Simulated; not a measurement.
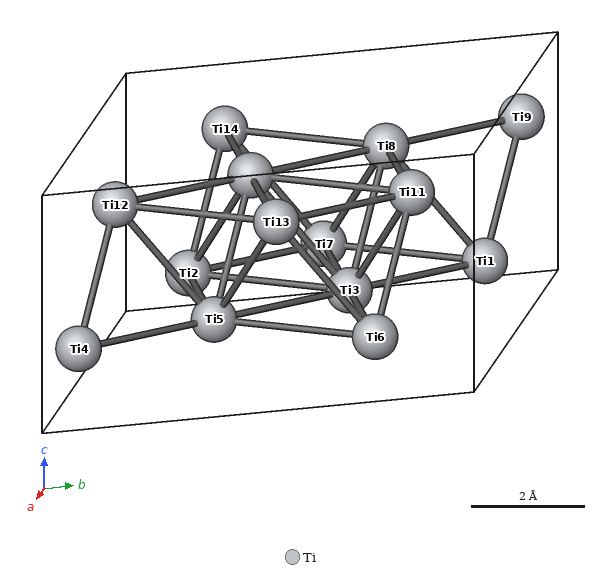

Fig. 1: The structure as given in the input (ball-and-stick view of the cell of the calculation, seen slightly off an axis; atoms are numbered from 1 in the order of the input). An atom can appear more than once, as a periodic image.

# Ti: geometry relaxation (part 1 of 2)

Ti (P6₃/mmc, 14 atoms in the cell), computed with DFT PBE, scalar-relativistic, plane waves, PAW, no spin polarisation.

The structure derives from an entry of the Crystallography Open Database. It belongs to a series of runs on one base structure; here: film's bulk on the substrate's plane, third vector and atoms relaxed. Figures and captions count atoms from 1; the log counts them from 0 in places.

### Input file
```yaml
crystal:
  lattice:
    - [8.1473826552, 0.0, 0.0]
    - [-4.0736913276, 7.0558403537, 0.0]
    - [0.0, 0.0, 4.3963539151]
  atoms:
    - { symbol: Ti, position: [0.380952381, 0.9047619048, 0.25] }
    - { symbol: Ti, position: [0.2380952381, 0.1904761905, 0.25] }
    - { symbol: Ti, position: [0.5238095238, 0.619047619, 0.25] }
    - { symbol: Ti, position: [0.8095238095, 0.0476190476, 0.25] }
    - { symbol: Ti, position: [0.6666666667, 0.3333333333, 0.25] }
    - { symbol: Ti, position: [0.9523809524, 0.7619047619, 0.25] }
    - { symbol: Ti, position: [0.0952380952, 0.4761904762, 0.25] }
    - { symbol: Ti, position: [0.3333333333, 0.6666666667, 0.75] }
    - { symbol: Ti, position: [0.1904761905, 0.9523809524, 0.75] }
    - { symbol: Ti, position: [0.4761904762, 0.380952381, 0.75] }
    - { symbol: Ti, position: [0.7619047619, 0.8095238095, 0.75] }
    - { symbol: Ti, position: [0.619047619, 0.0952380952, 0.75] }
    - { symbol: Ti, position: [0.9047619048, 0.5238095238, 0.75] }
    - { symbol: Ti, position: [0.0476190476, 0.2380952381, 0.75] }
basis:
  ecutwfc: 420
kpoints:
  mp_grid: { grid: [6, 6, 8] }
hamiltonian:
  xc: pbe
scf:
  occupations: { method: gaussian, width: 0.1 }
output:
  forces: true
  stress: true
  eigenvalues: true
relax:
  adjacent_minimum: "off"
  f_tol: 0.01
  max_steps: 50
  cell: { fix: [a, b, gamma], stress_tol: 0.1 }
```

Machine: 8 threads of Intel Xeon (Granite Rapids), 32 GiB of memory available, shared host.

Run as:
```bash
dft run input.yaml --threads 8 --pin off --max-ram 20480MiB --backend cpu --events-out ev --progress --plain --runs-dir out
```

### What the program printed
```
Engine: dft, x86_64-unknown-linux-gnu
Pseudopotentials: kind: paw
Pseudopotential: Ti, paw, valence charge 12, recommended cutoff 420 eV (normal), Ti.paw
Functional definition: PBE
  parameter kappa = 0.804
  parameter beta = 0.06672455060314922
  exchange = pbe_x(kappa = kappa, mu = beta*pi^2/3)
  correlation = pbe_c(beta = beta)
Crystal: 14 atoms, lattice volume = 252.732 Å³
Basis set: ecut = 420 eV, 4941 PW (Γ), exchange–correlation on 120×120×60 points (8 copies of the dense FFT grid, shifted against one another)
Bands: 101, of which v1, the nominal top of the filled ones, is band 84 counted from 1 (83 counted from 0)
Symmetry: 84 space group operations
Space group: P63/mmc (ITA 194), of the structure as read, at distance tolerance 6.3e-5 Å
k-points: 40 of 288
Non-local potential: Ti, projectors of the file, l = 0: 3, l = 1: 2, l = 2: 3, l = 3: 1
PAW form: soft (Blöchl's): semilocal exchange-correlation on the pseudo side does not see the compensation charge
PAW one-centre angular grid: Ti, 590 points (default); XC on 64 Gauss nodes
Initial density: superposition of atomic densities (neutral atoms: chi_scale 0, normalization atom), corrected by the library's trained network
Initial wavefunctions: pseudopotential atomic-orbital guess
Functional: x = pbe(κ = 0.804, μ = 0.2195149727645171), c = pbe(β = 0.06672455060314922)
SCF iter   1: F=—  HF=-34994.734240 eV  |F-HF|=—  |Δ(HF+E_count)|=         —  Δρ=6.93e-3  dr2=7.91e-2  ethr=1.77e-3  ⟨swp⟩=7.0  Hψ=16014  notcnv=0
preconditioner: auto → Kerker (q_TF=auto, 2.549 Å⁻¹)  [metal: Δε(μ)=0.028 eV  Ē_g=2.321 eV  σ=0.100 eV  W_gap=0.15  n_scr=68 (ndim 8)  ℏωp=17.5 eV  f_vac=0.000  D(μ)=13.67/eV (n_scr^D=130)]
SCF iter   2: F=—  HF=-34994.712716 eV  |F-HF|=—  |Δ(HF+E_count)|=   2.15e-2  Δρ=3.23e-3  dr2=1.95e-2  ethr=4.71e-5  ⟨swp⟩=2.2  Hψ=6186  notcnv=0  defer=3
SCF iter   3: F=—  HF=-34994.709409 eV  |F-HF|=—  |Δ(HF+E_count)|=   3.31e-3  Δρ=6.31e-4  dr2=8.97e-4  ethr=1.16e-5  ⟨swp⟩=2.0  Hψ=4966  notcnv=0  defer=3
SCF iter   4: F=—  HF=-34994.709380 eV  |F-HF|=—  |Δ(HF+E_count)|=   2.90e-5  Δρ=1.25e-4  dr2=4.12e-5  ethr=5.34e-7  ⟨swp⟩=2.0  Hψ=4867  notcnv=0  defer=3
SCF iter   5: F=—  HF=-34994.709179 eV  |F-HF|=—  |Δ(HF+E_count)|=   2.01e-4  Δρ=3.55e-5  dr2=2.61e-6  ethr=2.45e-8  ⟨swp⟩=2.1  Hψ=5200  notcnv=0  defer=3
SCF iter   6: F=—  HF=-34994.709179 eV  |F-HF|=—  |Δ(HF+E_count)|=   3.65e-7  Δρ=7.96e-6  dr2=1.27e-7  ethr=1.55e-9  ⟨swp⟩=3.1  Hψ=8188  notcnv=0  defer=3
SCF iter   7: F=-34994.709179 eV  HF=-34994.709179 eV  |F-HF|=2.04e-10  |Δ(HF+E_count)|=   8.32e-9  Δρ=1.51e-6  dr2=4.88e-9  ethr=5.95e-11  ⟨swp⟩=8.2  Hψ=13400  notcnv=0
SCF 1 converged in 7 iterations: F = -34994.709179 eV  dr2 = 4.88e-9
  greatest PAW one-centre occupation: 0.999 electrons in one spin orbital (limit 2), on the Ti atom at site 13 (counted from 0), in its partial waves of l = 0
relax step   1: F+E_penalty+E_count = -34994.70917855 eV  Δ(F+E_penalty+E_count) = +0.000e0 eV  max|allowed force component| = 5.523e-18 eV/Å  Δτ_max = 0.0000 Å  P = -3.439 GPa  Ω = 252.732 Å³  fix = [a, b, gamma]  reactions: a -6.679, b -6.679 GPa  (7 SCF iters, dr2 threshold 1.00e-7 eV, accepted)
Crystal: 14 atoms, lattice volume = 259.388 Å³
Basis set: ecut = 420 eV, 5133 PW (Γ), exchange–correlation on 120×120×60 points (8 copies of the dense FFT grid, shifted against one another)
Initial density: handed on by an earlier stage of this run
Initial wavefunctions: those handed on with the density
iter 1 solved again at ethr=1.07e-6 eV; its pass at ethr=3.10e-3 eV (dr2=1.79e-3 eV) is discarded
SCF iter   1: F=—  HF=-34994.745451 eV  |F-HF|=—  |Δ(HF+E_count)|=         —  Δρ=1.17e-3  dr2=1.84e-3  ethr=1.07e-6  ⟨swp⟩=3.7  Hψ=23780  notcnv=0
preconditioner: auto → Kerker (q_TF=auto, 2.538 Å⁻¹)  [metal: Δε(μ)=0.052 eV  Ē_g=2.246 eV  σ=0.100 eV  W_gap=0.28  n_scr=68 (ndim 8)  ℏωp=17.3 eV  f_vac=0.000  D(μ)=14.07/eV (n_scr^D=130)]
SCF iter   2: F=—  HF=-34994.745526 eV  |F-HF|=—  |Δ(HF+E_count)|=   7.47e-5  Δρ=6.53e-4  dr2=5.29e-4  ethr=1.07e-6  ⟨swp⟩=2.0  Hψ=4955  notcnv=0
SCF iter   3: F=—  HF=-34994.745116 eV  |F-HF|=—  |Δ(HF+E_count)|=   4.09e-4  Δρ=1.11e-4  dr2=3.41e-5  ethr=3.15e-7  ⟨swp⟩=2.0  Hψ=4971  notcnv=0
SCF iter   4: F=—  HF=-34994.745109 eV  |F-HF|=—  |Δ(HF+E_count)|=   7.78e-6  Δρ=3.62e-5  dr2=4.19e-6  ethr=2.03e-8  ⟨swp⟩=2.1  Hψ=5082  notcnv=0
iter 5 did not close the SCF: its close was put off for the readings that it lacked (scf_convergence_deferred on its scf_iter line)
SCF iter   5: F=-34994.745108 eV  HF=-34994.745108 eV  |F-HF|=4.82e-8  |Δ(HF+E_count)|=   9.12e-7  Δρ=7.51e-6  dr2=9.80e-8  ethr=2.50e-9  ⟨swp⟩=2.0  Hψ=5106  notcnv=0
SCF iter   6: F=-34994.745108 eV  HF=-34994.745108 eV  |F-HF|=2.30e-9  |Δ(HF+E_count)|=   1.80e-8  Δρ=1.38e-6  dr2=4.97e-9  ethr=5.83e-11  ⟨swp⟩=1.9  Hψ=12625  notcnv=0
SCF 2 converged in 6 iterations: F = -34994.745108 eV  dr2 = 4.97e-9
relax step   2: F+E_penalty+E_count = -34994.74510776 eV  Δ(F+E_penalty+E_count) = -3.593e-2 eV  max|allowed force component| = 1.480e-17 eV/Å  Δτ_max = 0.0000 Å  P = -6.043 GPa  Ω = 259.388 Å³  energy of the carried Pulay correction = -5.806e-4 eV  fix = [a, b, gamma]  reactions: a -8.429, b -8.429 GPa  (6 SCF iters, dr2 threshold 1.40e-6 eV, accepted)
Crystal: 14 atoms, lattice volume = 257.425 Å³
Basis set: ecut = 420 eV, 5085 PW (Γ), exchange–correlation on 120×120×60 points (8 copies of the dense FFT grid, shifted against one another)
iter 1 solved again at ethr=9.93e-8 eV; its pass at ethr=3.10e-3 eV (dr2=1.67e-4 eV) is discarded
SCF iter   1: F=—  HF=-34994.753692 eV  |F-HF|=—  |Δ(HF+E_count)|=         —  Δρ=3.46e-4  dr2=1.88e-4  ethr=9.93e-8  ⟨swp⟩=4.1  Hψ=22514  notcnv=0
preconditioner: auto → Kerker (q_TF=auto, 2.541 Å⁻¹)  [metal: Δε(μ)=0.051 eV  Ē_g=2.266 eV  σ=0.100 eV  W_gap=0.28  n_scr=68 (ndim 8)  ℏωp=17.3 eV  f_vac=0.000  D(μ)=13.93/eV (n_scr^D=130)]
SCF iter   2: F=—  HF=-34994.753138 eV  |F-HF|=—  |Δ(HF+E_count)|=   5.54e-4  Δρ=1.87e-4  dr2=4.80e-5  ethr=9.93e-8  ⟨swp⟩=2.0  Hψ=4992  notcnv=0
SCF iter   3: F=—  HF=-34994.753147 eV  |F-HF|=—  |Δ(HF+E_count)|=   8.31e-6  Δρ=3.58e-5  dr2=3.31e-6  ethr=2.85e-8  ⟨swp⟩=2.0  Hψ=4998  notcnv=0
iter 4 did not close the SCF: its close was put off for the readings that it lacked (scf_convergence_deferred on its scf_iter line)
SCF iter   4: F=-34994.753146 eV  HF=-34994.753146 eV  |F-HF|=9.84e-8  |Δ(HF+E_count)|=   6.03e-7  Δρ=9.99e-6  dr2=3.09e-7  ethr=1.97e-9  ⟨swp⟩=2.0  Hψ=4862  notcnv=0
iter 5 did not close the SCF: its close was put off for the readings that it lacked (scf_convergence_deferred on its scf_iter line)
SCF iter   5: F=-34994.753146 eV  HF=-34994.753146 eV  |F-HF|=4.04e-9  |Δ(HF+E_count)|=   6.31e-8  Δρ=2.12e-6  dr2=8.39e-9  ethr=1.84e-10  ⟨swp⟩=2.0  Hψ=5101  notcnv=0
SCF iter   6: F=-34994.753146 eV  HF=-34994.753146 eV  |F-HF|=1.02e-10  |Δ(HF+E_count)|=   1.78e-9  Δρ=3.78e-7  dr2=3.41e-10  ethr=4.99e-12  ⟨swp⟩=1.0  Hψ=12621  notcnv=0
the search or the solves at the SCF's close seem to have found levels that the self-consistency loop had missed (the run counts 2). By its estimate they hold under 1e-12 electrons; where the run keeps them, the occupations were computed again with them
SCF 3 converged in 6 iterations: F = -34994.753146 eV  dr2 = 3.41e-10
relax step   3: F+E_penalty+E_count = -34994.75314601 eV  Δ(F+E_penalty+E_count) = -8.038e-3 eV  max|allowed force component| = 7.789e-18 eV/Å  Δτ_max = 0.0000 Å  P = -5.309 GPa  Ω = 257.425 Å³  energy of the carried Pulay correction = -4.108e-4 eV  fix = [a, b, gamma]  reactions: a -7.958, b -7.958 GPa  (6 SCF iters, dr2 threshold 1.40e-6 eV, accepted)
Initial wavefunctions: pseudopotential atomic-orbital guess (no wavefunctions were taken with the density)
iter 1 solved again at ethr=1.14e-7 eV; its pass at ethr=3.10e-3 eV (dr2=1.91e-4 eV) is discarded
SCF iter   1: F=—  HF=-34994.753684 eV  |F-HF|=—  |Δ(HF+E_count)|=         —  Δρ=1.73e-4  dr2=1.66e-6  ethr=1.14e-7  ⟨swp⟩=3.7  Hψ=26073  notcnv=0
preconditioner: auto → Kerker (q_TF=auto, 2.541 Å⁻¹)  [metal: Δε(μ)=0.051 eV  Ē_g=2.265 eV  σ=0.100 eV  W_gap=0.27  n_scr=68 (ndim 8)  ℏωp=17.3 eV  f_vac=0.000  D(μ)=13.96/eV (n_scr^D=130)]
SCF iter   2: F=—  HF=-34994.753450 eV  |F-HF|=—  |Δ(HF+E_count)|=   2.34e-4  Δρ=8.76e-5  dr2=4.27e-7  ethr=9.86e-10  ⟨swp⟩=2.1  Hψ=4649  notcnv=0
SCF iter   3: F=—  HF=-34994.753505 eV  |F-HF|=—  |Δ(HF+E_count)|=   5.49e-5  Δρ=9.43e-7  dr2=1.23e-9  ethr=2.54e-10  ⟨swp⟩=1.5  Hψ=4142  notcnv=0
iter 4 did not close the SCF: its close was put off for the readings that it lacked (scf_convergence_deferred on its scf_iter line)
SCF iter   4: F=-34994.753505 eV  HF=-34994.753505 eV  |F-HF|=1.46e-11  |Δ(HF+E_count)|=  6.18e-10  Δρ=4.61e-7  dr2=3.40e-10  ethr=1.00e-12  ⟨swp⟩=3.2  Hψ=8273  notcnv=0  defer=1
iter 5 did not close the SCF: its close was put off for the readings that it lacked (scf_convergence_deferred on its scf_iter line)
SCF iter   5: F=-34994.753505 eV  HF=-34994.753505 eV  |F-HF|=1.46e-11  |Δ(HF+E_count)|=  2.18e-11  Δρ=5.12e-8  dr2=6.04e-12  ethr=1.00e-12  ⟨swp⟩=1.0  Hψ=4035  notcnv=0  defer=1
SCF iter   6: F=-34994.753505 eV  HF=-34994.753505 eV  |F-HF|=1.46e-11  |Δ(HF+E_count)|=    0.00e0  Δρ=1.62e-8  dr2=5.73e-13  ethr=1.00e-12  ⟨swp⟩=1.6  Hψ=8439  notcnv=0
SCF 4 converged in 6 iterations: F = -34994.753505 eV  dr2 = 5.73e-13
relax step   4: F+E_penalty+E_count = -34994.75350513 eV  Δ(F+E_penalty+E_count) = -3.591e-4 eV  max|allowed force component| = 7.859e-18 eV/Å  Δτ_max = 0.0000 Å  P = -5.310 GPa  Ω = 257.425 Å³  fix = [a, b, gamma]  reactions: a -7.959, b -7.959 GPa  stress off target by 1.04e-2 GPa on what of the cell is left free  SCF on the basis re-selected at this cell (its energy is not comparable with the rows above)  (6 SCF iters)
```

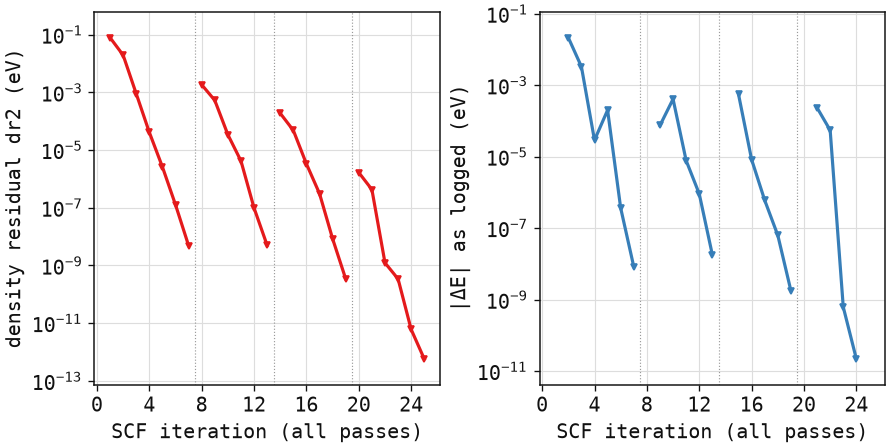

Fig. 2: Convergence of the self-consistent field: density residual dr2 and size of the energy change against the SCF iteration. The dotted lines part the SCF passes of the relaxation: geometry steps, rejected trials and re-solves on a re-selected basis. The passes take 7, 6, 6 and 6 iterations.

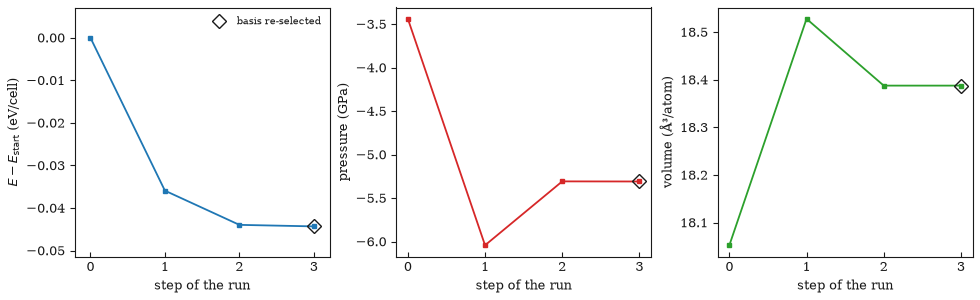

Fig. 3: Progress of the relaxation, step by step (the first geometry is step 0 here and step 1 in the log).

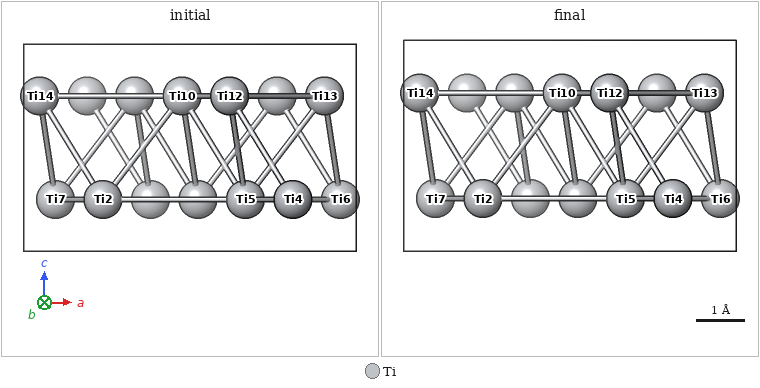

Fig. 4: Before (left) and after (right) the relaxation, at one scale (ball-and-stick view of the cell of the calculation, along the b axis). The energy falls by 44.0 meV per cell of the calculation in 2 geometry steps. All forces vanish by symmetry, so only the cell relaxes. Pressure: −3.44 GPa at the start and −5.31 GPa at the end. The atoms keep their places relative to the cell (all moves are under 0.005 Å). Cell: a = b stay at 8.147 Å, c 4.396 → 4.478 Å (+1.9 %). Volume +1.9 %. Distances before and after: Ti1–Ti12 2.827 → 2.859 Å. The space group stays P6_3/mmc (No. 194). A last SCF at the same geometry on a re-selected plane-wave basis shifts the energy by −0.4 meV per cell of the calculation. (Atoms are counted from 1 in the order of the input.)

```
basis re-selected at this cell: Δ(F+E_penalty+E_count) = -3.591e-4 eV, ΔP = -0.001 GPa vs the last step (what re-selecting the basis moved, of the pressure what is left beyond the Pulay correction that the steps carried, after the strain that the cell walked since its last selection, with what the two solves' SCF thresholds leave and, on support functions, any second-order correction that the steps lacked; it is no measure of the basis error at this ecutwfc). This SCF's stress stands 1.04e-2 GPa from its target on what of the cell is left free (relax.cell.stress_tol is 1.00e-1 GPa) and its largest allowed force component is 7.86e-18 eV/Å (relax.f_tol is 1.00e-2 eV/Å): within both
SCF converged after 6 iterations
Free energy (F): -34994.753505 eV
Harris-Foulkes:  -34994.753505 eV  (|F-HF|=1.46e-11)
Internal energy: -34994.683715 eV  (E = F + TS)
E sigma→0 (E₀):  -34994.718610 eV
Entropy (-TS):   -0.069790 eV (-4.985 meV/atom)
Fermi energy:    12.523394 eV
--- Per-component energies (eV) ---
  E_band       = -2364.252758
  E_kinetic    = 3793.942595
  E_local      = -11862.658991  (includes V_loc(G=0)·N_el)
  E_nonlocal   = 112.408174
  E_hartree    = 4839.234274
  E_xc         = -1357.976991
  E_vxc        = -1698.209893  (∫ρ·V_xc dr)
  E_paw        = -14663.622685  (= ΣΔE_a)
  E_vpaw       = -2388.204909  (= ΣTr[D̂ρ^β])
  E_aug_tail   = 0.001740  (compensation charges beyond the density's cutoff)
  E_ewald      = -15856.011831
  E_smearing   = -0.069790  (= −TS)
  E_closure    = 0.000000  (closes the sum)
  Σ components = -34994.753505   (vs F -34994.753505, Δ=0.00e0)
```

Cost: the PBE cell relaxation behind this (14 atoms in its input) needed 30 s of wall time on 8 threads of Intel Xeon 6975P-C (Granite Rapids). The machine was shared with other jobs. The program was a development build.
